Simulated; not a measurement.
**Geometry relaxation, with input and output: BaTiO3 (part 1 of 2)**

System: BaTiO3 (5 atoms in the cell).
Method: DFT PBE+U, scalar-relativistic, plane waves, PAW, Ueff = 4 eV on Ti d, no spin polarisation.

The structure derives from an entry of the Crystallography Open Database. It belongs to a series of runs on one base structure; here: volume × 1.03, shape and atoms relaxed. Figures and captions count atoms from 1; the log counts them from 0 in places.

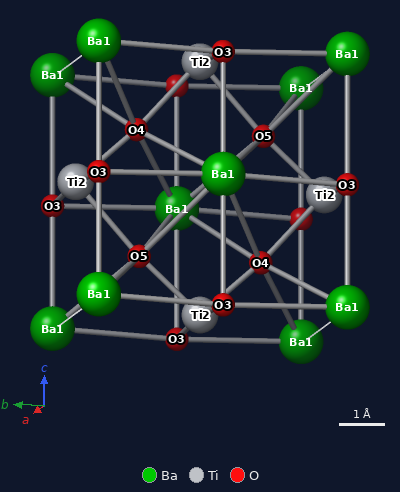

*The structure as given in the input (ball-and-stick view of the cell 2 times as large as that of the calculation, set on its symmetry axes, seen at an oblique angle; atoms are numbered from 1 in the order of the input).*

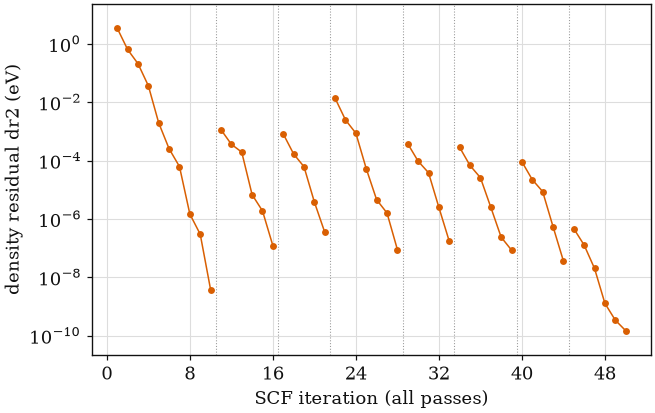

*Convergence of the self-consistent field: density residual dr2 against the SCF iteration. The dotted lines part the SCF passes of the relaxation: geometry steps, rejected trials and re-solves on a re-selected basis.*

The 8 passes take 5 to 10 iterations each, 50 in all.

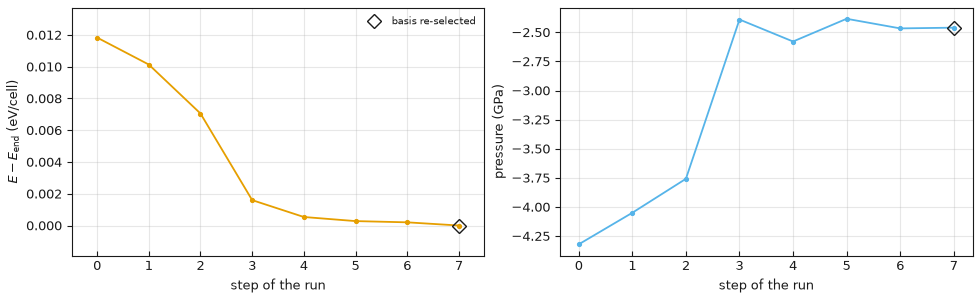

*Progress of the relaxation, step by step (the first geometry is step 0 here and step 1 in the log).*

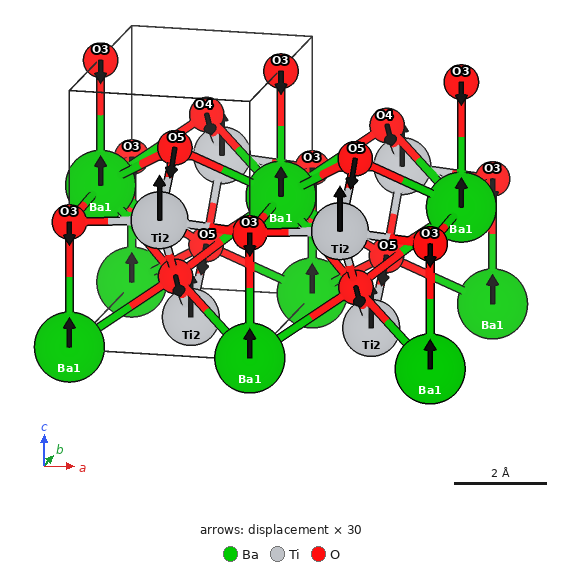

*The starting structure with the displacements (without the part carried along by the change of the cell) as black arrows, magnified 30 times (ball-and-stick view of the cell 2 times as large as that of the calculation, set on its symmetry axes, repeated 2 × 1 × 1, seen slightly off an axis).*

The atom that moves furthest relative to the cell is Ti2 (0.035 Å). By element the largest moves are Ti 0.035 Å, O 0.025 Å, Ba 0.023 Å. The drawn cell changes at constant volume: a 4.048 → 4.012 Å (−0.9 %), b 5.803 → 5.818 Å (+0.3 %), c 5.829 → 5.866 Å (+0.6 %). Distances before and after: Ti2–O4 2.210 → 2.272 Å, Ba1–O3 3.010 → 3.071 Å, Ba1–O4 2.845 → 2.827 Å, Ti2–O3 2.031 → 2.018 Å. Among the angles that change: O3–Ti2–O3 170.8° → 167.6°, Ti2–O3–Ti2 170.8° → 167.6°. The space group stays Amm2 (No. 38). The energy falls by 11.6 meV per cell of the calculation in 6 geometry steps. The largest force component goes from 0.26 to 0.0023 eV/Å. Pressure: −4.32 GPa at the start and −2.46 GPa at the end. A last SCF at the same geometry on a re-selected plane-wave basis shifts the energy by −0.2 meV per cell of the calculation. (Atoms are counted from 1 in the order of the input.)

The input that produced these results follows, with the program's output.

**The input**
```yaml
crystal:
  lattice:
    - [4.0479073711, 0.0, 0.0]
    - [0.0, 2.9017316503, 2.9144937099]
    - [0.0, -2.9017316503, 2.9144937099]
  atoms:
    - { symbol: Ba, position: [0.0, 0.0080771846, 0.0080771846] }
    - { symbol: Ti, position: [0.5, 0.5197092875, 0.5197092875] }
    - { symbol: O, position: [0.0, 0.4916268328, 0.4916268328] }
    - { symbol: O, position: [0.5, 0.4938075423, 0.9829991528] }
    - { symbol: O, position: [0.5, 0.9829991528, 0.4938075423] }
basis:
  ecutwfc: 420
kpoints:
  mp_grid: { grid: [8, 8, 8] }
hamiltonian:
  xc: pbe
  hubbard: { sites: [{ species: Ti, l: d, u_eff: 4.0 }] }
scf:
  occupations: { method: gaussian, width: 0.02 }
output:
  forces: true
  stress: true
  eigenvalues: true
relax:
  adjacent_minimum: "off"
  f_tol: 0.01
  max_steps: 30
  cell: { stress_tol: 0.1, fix: [volume] }
```

Launched with:
```bash
dft run input.yaml --threads 1 --pin off --max-ram 2560MiB --backend cpu --events-out ev --progress --plain --runs-dir out
```

**What the program printed**
```
Ba: projections on atomic orbitals take those of the free atom [Kr 4d10] 5s2 5p6 6s2, of charge +0.00 (hamiltonian.pseudopotentials.projection_atoms); the dataset's partial waves leave at most 9.7e-6 of an orbital's norm unspanned inside its sphere
Ti: projections on atomic orbitals take those of the free atom [Ne] 3s2 3p6 3d2 4s2, of charge +0.00 (hamiltonian.pseudopotentials.projection_atoms); the dataset's partial waves leave at most 4.1e-7 of an orbital's norm unspanned inside its sphere
O: projections on atomic orbitals take those of the free atom [He] 2s2 2p4, of charge +0.00 (hamiltonian.pseudopotentials.projection_atoms); the dataset's partial waves leave at most 1.9e-8 of an orbital's norm unspanned inside its sphere
Engine: dft, x86_64-unknown-linux-gnu
Pseudopotentials: kind: paw
Pseudopotential: Ba, paw, valence charge 10, recommended cutoff 420 eV (normal), Ba.paw
Pseudopotential: Ti, paw, valence charge 12, recommended cutoff 420 eV (normal), Ti.paw
Pseudopotential: O, paw, valence charge 6, recommended cutoff 420 eV (normal), O.paw
Functional definition: PBE
  parameter kappa = 0.804
  parameter beta = 0.06672455060314922
  exchange = pbe_x(kappa = kappa, mu = beta*pi^2/3)
  correlation = pbe_c(beta = beta)
Crystal: 5 atoms, lattice volume = 68.467 Å³
Basis set: ecut = 420 eV, 1357 PW (Γ), exchange–correlation on 60×60×60 points (8 copies of the dense FFT grid, shifted against one another)
Bands: 25, of which v1, the nominal top of the filled ones, is band 20 counted from 1 (19 counted from 0)
Symmetry: 4 space group operations
Space group: Amm2 (ITA 38), of the structure as read, at distance tolerance 4.1e-5 Å
k-points: 105 of 512 (time reversal used)
Non-local potential: Ba, projectors of the file, l = 0: 3, l = 1: 2, l = 2: 2, l = 3: 2
Non-local potential: Ti, projectors of the file, l = 0: 3, l = 1: 2, l = 2: 3, l = 3: 1
Non-local potential: O, projectors of the file, l = 0: 2, l = 1: 2, l = 2: 1
PAW form: soft (Blöchl's): semilocal exchange-correlation on the pseudo side does not see the compensation charge
PAW one-centre angular grid: Ba, 194 points (default); XC on 64 Gauss nodes
PAW one-centre angular grid: Ti, 590 points (default); XC on 64 Gauss nodes
PAW one-centre angular grid: O, 110 points (default); XC on 64 Gauss nodes
Initial density: superposition of atomic densities (chi_scale 0.1, normalization cell, long waves kept (reshape's long-wave potential 0.00 eV rms))
Initial wavefunctions: pseudopotential atomic-orbital guess
Functional: x = pbe(κ = 0.804, μ = 0.2195149727645171), c = pbe(β = 0.06672455060314922)
SCF iter   1: F=—  HF=-10156.840209 eV  |F-HF|=—  |Δ(HF+E_count)|=         —  Δρ=5.87e-2  dr2=3.44e0  ethr=3.10e-3  ⟨swp⟩=7.8  Hψ=14566  notcnv=0
preconditioner: auto → Resta (q_TF=auto, 2.495 Å⁻¹)  ε∞=5.3  [insulator: Δε(μ)=3.470 eV  Ē_g=11.901 eV  σ=0.020 eV  W_gap=1.00  n_scr=18 (ndim 8)  ℏωp=24.6 eV  f_vac=0.000  D(μ)=0.00/eV (n_scr^D=0)  ε∞_Penn≈5.3]
SCF iter   2: F=—  HF=-10156.188991 eV  |F-HF|=—  |Δ(HF+E_count)|=   6.51e-1  Δρ=3.12e-2  dr2=6.40e-1  ethr=3.10e-3  ⟨swp⟩=3.0  Hψ=6622  notcnv=0  defer=105
SCF iter   3: F=—  HF=-10156.118893 eV  |F-HF|=—  |Δ(HF+E_count)|=   7.01e-2  Δρ=1.52e-2  dr2=2.09e-1  ethr=1.60e-3  ⟨swp⟩=2.4  Hψ=4055  notcnv=0  defer=105
SCF iter   4: F=—  HF=-10156.102692 eV  |F-HF|=—  |Δ(HF+E_count)|=   1.62e-2  Δρ=7.55e-3  dr2=3.66e-2  ethr=5.23e-4  ⟨swp⟩=2.5  Hψ=4195  notcnv=0  defer=105
SCF iter   5: F=—  HF=-10156.102600 eV  |F-HF|=—  |Δ(HF+E_count)|=   9.15e-5  Δρ=1.72e-3  dr2=1.94e-3  ethr=9.16e-5  ⟨swp⟩=2.4  Hψ=4870  notcnv=0  defer=105
SCF iter   6: F=—  HF=-10156.103489 eV  |F-HF|=—  |Δ(HF+E_count)|=   8.89e-4  Δρ=6.54e-4  dr2=2.53e-4  ethr=4.84e-6  ⟨swp⟩=2.1  Hψ=4650  notcnv=0  defer=105
SCF iter   7: F=—  HF=-10156.103538 eV  |F-HF|=—  |Δ(HF+E_count)|=   4.90e-5  Δρ=3.09e-4  dr2=6.21e-5  ethr=6.33e-7  ⟨swp⟩=2.0  Hψ=4290  notcnv=0  defer=105
SCF iter   8: F=—  HF=-10156.103538 eV  |F-HF|=—  |Δ(HF+E_count)|=   3.56e-8  Δρ=5.45e-5  dr2=1.46e-6  ethr=1.55e-7  ⟨swp⟩=2.0  Hψ=3650  notcnv=0  defer=105
SCF iter   9: F=—  HF=-10156.103540 eV  |F-HF|=—  |Δ(HF+E_count)|=   1.94e-6  Δρ=1.69e-5  dr2=2.97e-7  ethr=3.65e-9  ⟨swp⟩=2.0  Hψ=4245  notcnv=0  defer=105
SCF iter  10: F=-10156.103540 eV  HF=-10156.103540 eV  |F-HF|=4.08e-9  |Δ(HF+E_count)|=   6.58e-8  Δρ=2.13e-6  dr2=3.75e-9  ethr=2.50e-10  ⟨swp⟩=12.1  Hψ=13742  notcnv=0
SCF 1 converged in 10 iterations: F = -10156.103540 eV  dr2 = 3.75e-9
  greatest PAW one-centre occupation: 0.999 electrons in one spin orbital (limit 2), on the Ti atom at site 1 (counted from 0), in its partial waves of l = 0
relax step   1: F+E_penalty+E_count = -10156.10354024 eV  Δ(F+E_penalty+E_count) = +0.000e0 eV  max|allowed force component| = 2.632e-1 eV/Å  Δτ_max = 0.0000 Å  P = -4.321 GPa  Ω = 68.467 Å³  fix = [volume]  reactions: volume -4.321 GPa  (10 SCF iters, dr2 threshold 1.00e-7 eV, accepted)
Basis set: ecut = 420 eV, 1349 PW (Γ), exchange–correlation on 60×60×60 points (8 copies of the dense FFT grid, shifted against one another)
Initial density: handed on by an earlier stage of this run
Initial wavefunctions: those handed on with the density
iter 1 solved again at ethr=2.69e-6 eV; its pass at ethr=3.10e-3 eV (dr2=1.08e-3 eV) is discarded
SCF iter   1: F=—  HF=-10156.105562 eV  |F-HF|=—  |Δ(HF+E_count)|=         —  Δρ=1.16e-3  dr2=1.14e-3  ethr=2.69e-6  ⟨swp⟩=2.1  Hψ=12436  notcnv=0
preconditioner: auto → Resta (q_TF=auto, 2.495 Å⁻¹)  ε∞=5.7  [insulator: Δε(μ)=2.449 eV  Ē_g=11.763 eV  σ=0.020 eV  W_gap=1.00  n_scr=18 (ndim 8)  ℏωp=25.4 eV  f_vac=0.000  D(μ)=0.00/eV (n_scr^D=0)  ε∞_Penn≈5.7]
SCF iter   2: F=—  HF=-10156.105343 eV  |F-HF|=—  |Δ(HF+E_count)|=   2.19e-4  Δρ=6.43e-4  dr2=3.60e-4  ethr=2.69e-6  ⟨swp⟩=2.1  Hψ=3866  notcnv=0
SCF iter   3: F=—  HF=-10156.105273 eV  |F-HF|=—  |Δ(HF+E_count)|=   6.99e-5  Δρ=5.31e-4  dr2=1.94e-4  ethr=8.99e-7  ⟨swp⟩=2.0  Hψ=3891  notcnv=0
SCF iter   4: F=—  HF=-10156.105238 eV  |F-HF|=—  |Δ(HF+E_count)|=   3.56e-5  Δρ=1.02e-4  dr2=6.73e-6  ethr=4.85e-7  ⟨swp⟩=2.0  Hψ=3582  notcnv=0
SCF iter   5: F=—  HF=-10156.105239 eV  |F-HF|=—  |Δ(HF+E_count)|=   7.93e-7  Δρ=6.00e-5  dr2=1.88e-6  ethr=1.68e-8  ⟨swp⟩=2.0  Hψ=4625  notcnv=0
SCF iter   6: F=-10156.105239 eV  HF=-10156.105239 eV  |F-HF|=1.20e-7  |Δ(HF+E_count)|=   1.31e-7  Δρ=1.78e-5  dr2=1.21e-7  ethr=1.25e-9  ⟨swp⟩=3.9  Hψ=10590  notcnv=0
SCF 2 converged in 6 iterations: F = -10156.105239 eV  dr2 = 1.21e-7
relax step   2: F+E_penalty+E_count = -10156.10523878 eV  Δ(F+E_penalty+E_count) = -1.699e-3 eV  max|allowed force component| = 3.427e-1 eV/Å  Δτ_max = 0.0154 Å  P = -4.050 GPa  Ω = 68.467 Å³  fix = [volume]  reactions: volume -4.050 GPa  (6 SCF iters, dr2 threshold 5.00e-7 eV, accepted)
Basis set: ecut = 420 eV, 1341 PW (Γ), exchange–correlation on 60×60×60 points (8 copies of the dense FFT grid, shifted against one another)
iter 1 solved again at ethr=1.99e-6 eV; its pass at ethr=3.10e-3 eV (dr2=7.96e-4 eV) is discarded
SCF iter   1: F=—  HF=-10156.108520 eV  |F-HF|=—  |Δ(HF+E_count)|=         —  Δρ=1.02e-3  dr2=8.18e-4  ethr=1.99e-6  ⟨swp⟩=3.0  Hψ=13583  notcnv=0
preconditioner: auto → Resta (q_TF=auto, 2.495 Å⁻¹)  ε∞=5.6  [insulator: Δε(μ)=2.477 eV  Ē_g=11.788 eV  σ=0.020 eV  W_gap=1.00  n_scr=18 (ndim 8)  ℏωp=25.4 eV  f_vac=0.000  D(μ)=0.00/eV (n_scr^D=0)  ε∞_Penn≈5.6]
SCF iter   2: F=—  HF=-10156.108369 eV  |F-HF|=—  |Δ(HF+E_count)|=   1.51e-4  Δρ=5.37e-4  dr2=1.68e-4  ethr=1.99e-6  ⟨swp⟩=2.8  Hψ=4960  notcnv=0
SCF iter   3: F=—  HF=-10156.108335 eV  |F-HF|=—  |Δ(HF+E_count)|=   3.43e-5  Δρ=2.86e-4  dr2=6.14e-5  ethr=4.19e-7  ⟨swp⟩=2.0  Hψ=3690  notcnv=0
SCF iter   4: F=—  HF=-10156.108323 eV  |F-HF|=—  |Δ(HF+E_count)|=   1.24e-5  Δρ=7.04e-5  dr2=3.78e-6  ethr=1.53e-7  ⟨swp⟩=2.8  Hψ=4640  notcnv=0
SCF iter   5: F=-10156.108322 eV  HF=-10156.108322 eV  |F-HF|=1.21e-7  |Δ(HF+E_count)|=   4.02e-7  Δρ=2.52e-5  dr2=3.48e-7  ethr=1.25e-9  ⟨swp⟩=4.5  Hψ=12161  notcnv=0
SCF 3 converged in 5 iterations: F = -10156.108322 eV  dr2 = 3.48e-7
relax step   3: F+E_penalty+E_count = -10156.10832211 eV  Δ(F+E_penalty+E_count) = -3.083e-3 eV  max|allowed force component| = 2.918e-1 eV/Å  Δτ_max = 0.0063 Å  P = -3.758 GPa  Ω = 68.467 Å³  energy of the carried Pulay correction = +7.306e-17 eV  fix = [volume]  reactions: volume -3.758 GPa  (5 SCF iters, dr2 threshold 5.00e-7 eV, accepted)
iter 1 solved again at ethr=3.40e-5 eV; its pass at ethr=3.10e-3 eV (dr2=1.36e-2 eV) is discarded
SCF iter   1: F=—  HF=-10156.116737 eV  |F-HF|=—  |Δ(HF+E_count)|=         —  Δρ=4.35e-3  dr2=1.36e-2  ethr=3.40e-5  ⟨swp⟩=1.4  Hψ=13674  notcnv=0
preconditioner: auto → Resta (q_TF=auto, 2.495 Å⁻¹)  ε∞=5.6  [insulator: Δε(μ)=2.597 eV  Ē_g=11.877 eV  σ=0.020 eV  W_gap=1.00  n_scr=18 (ndim 8)  ℏωp=25.4 eV  f_vac=0.000  D(μ)=0.00/eV (n_scr^D=0)  ε∞_Penn≈5.6]
SCF iter   2: F=—  HF=-10156.114306 eV  |F-HF|=—  |Δ(HF+E_count)|=   2.43e-3  Δρ=2.25e-3  dr2=2.46e-3  ethr=3.39e-5  ⟨swp⟩=3.3  Hψ=5028  notcnv=0
SCF iter   3: F=—  HF=-10156.113915 eV  |F-HF|=—  |Δ(HF+E_count)|=   3.92e-4  Δρ=1.17e-3  dr2=8.63e-4  ethr=6.15e-6  ⟨swp⟩=2.0  Hψ=4537  notcnv=0
SCF iter   4: F=—  HF=-10156.113775 eV  |F-HF|=—  |Δ(HF+E_count)|=   1.39e-4  Δρ=3.06e-4  dr2=5.24e-5  ethr=2.16e-6  ⟨swp⟩=2.4  Hψ=4409  notcnv=0
SCF iter   5: F=—  HF=-10156.113776 eV  |F-HF|=—  |Δ(HF+E_count)|=   5.99e-7  Δρ=9.21e-5  dr2=4.53e-6  ethr=1.31e-7  ⟨swp⟩=2.4  Hψ=4277  notcnv=0
SCF iter   6: F=—  HF=-10156.113776 eV  |F-HF|=—  |Δ(HF+E_count)|=   4.00e-7  Δρ=5.15e-5  dr2=1.59e-6  ethr=1.13e-8  ⟨swp⟩=2.0  Hψ=4315  notcnv=0
SCF iter   7: F=-10156.113776 eV  HF=-10156.113776 eV  |F-HF|=7.06e-10  |Δ(HF+E_count)|=   1.36e-7  Δρ=1.23e-5  dr2=8.88e-8  ethr=1.25e-9  ⟨swp⟩=4.1  Hψ=11400  notcnv=0
SCF 4 converged in 7 iterations: F = -10156.113776 eV  dr2 = 8.88e-8
relax step   4: F+E_penalty+E_count = -10156.11377630 eV  Δ(F+E_penalty+E_count) = -5.454e-3 eV  max|allowed force component| = 9.644e-2 eV/Å  Δτ_max = 0.0291 Å  P = -2.390 GPa  Ω = 68.467 Å³  fix = [volume]  reactions: volume -2.390 GPa  (7 SCF iters, dr2 threshold 5.00e-7 eV, accepted)
iter 1 solved again at ethr=8.87e-7 eV; its pass at ethr=3.10e-3 eV (dr2=3.55e-4 eV) is discarded
SCF iter   1: F=—  HF=-10156.114936 eV  |F-HF|=—  |Δ(HF+E_count)|=         —  Δρ=6.10e-4  dr2=3.75e-4  ethr=8.87e-7  ⟨swp⟩=2.4  Hψ=12010  notcnv=0
preconditioner: auto → Resta (q_TF=auto, 2.495 Å⁻¹)  ε∞=5.5  [insulator: Δε(μ)=2.650 eV  Ē_g=11.939 eV  σ=0.020 eV  W_gap=1.00  n_scr=18 (ndim 8)  ℏωp=25.4 eV  f_vac=0.000  D(μ)=0.00/eV (n_scr^D=0)  ε∞_Penn≈5.5]
SCF iter   2: F=—  HF=-10156.114866 eV  |F-HF|=—  |Δ(HF+E_count)|=   7.00e-5  Δρ=3.34e-4  dr2=9.49e-5  ethr=8.87e-7  ⟨swp⟩=2.2  Hψ=3458  notcnv=0
SCF iter   3: F=—  HF=-10156.114847 eV  |F-HF|=—  |Δ(HF+E_count)|=   1.84e-5  Δρ=1.99e-4  dr2=3.82e-5  ethr=2.37e-7  ⟨swp⟩=2.0  Hψ=3568  notcnv=0
SCF iter   4: F=—  HF=-10156.114839 eV  |F-HF|=—  |Δ(HF+E_count)|=   8.21e-6  Δρ=5.23e-5  dr2=2.47e-6  ethr=9.54e-8  ⟨swp⟩=2.5  Hψ=4280  notcnv=0
SCF iter   5: F=-10156.114839 eV  HF=-10156.114839 eV  |F-HF|=5.22e-8  |Δ(HF+E_count)|=   1.86e-7  Δρ=1.66e-5  dr2=1.71e-7  ethr=1.25e-9  ⟨swp⟩=7.2  Hψ=12768  notcnv=0
SCF 5 converged in 5 iterations: F = -10156.114839 eV  dr2 = 1.71e-7
```

Timing: the PBE+U fixed-volume relaxation behind this (5 atoms in its input) needed 3.4 min of wall time on one thread of Intel Xeon at 2.7 GHz, with a peak memory of 0.57 GiB. The host was shared with other jobs. The program was a development build.
